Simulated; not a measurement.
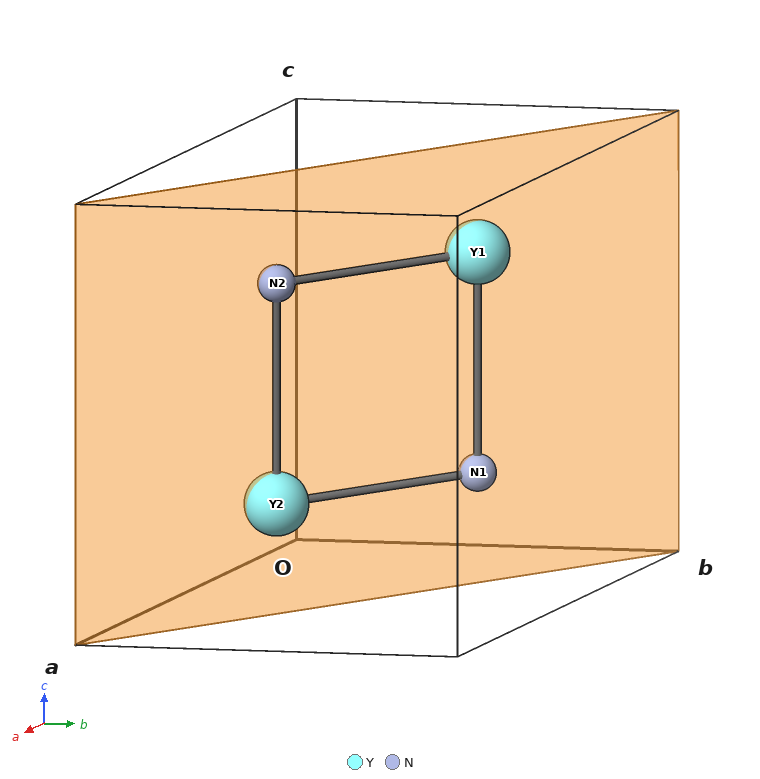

The shaded plane is a symmetry element of the crystal. Crystal: YN, the input geometry of an electronic-structure calculation (not necessarily at equilibrium). All values are computed from the atomic coordinates in the standard setting (tolerance 0.002 Å).

a = 4.040 Å, b = 4.040 Å, c = 4.930 Å, α = 90.00°, β = 90.00°, γ = 120.00°.

```csv
atom,x,y,z
Y1,0.3333,0.6667,0.7500
Y2,0.6667,0.3333,0.2500
N1,0.3333,0.6667,0.2500
N2,0.6667,0.3333,0.7500
```

Is it a mirror or a glide plane, and what is the operation?

Answer. It is a mirror plane, parallel to (1 1 0), through (1/2, 1/2, 1/2): x, y, z → −y+1, −x+1, z.

Onto which atom does it carry each atom (up to whole multiples of a, b and c)?

Answer. Y1 → Y1, Y2 → Y2, N1 → N1, N2 → N2.

Cost: the r2SCAN single point behind this (4 atoms in its input) was stopped at its time limit after 26 s of wall time on one thread of Arm Neoverse N1. The host was shared, and the program was a development build.
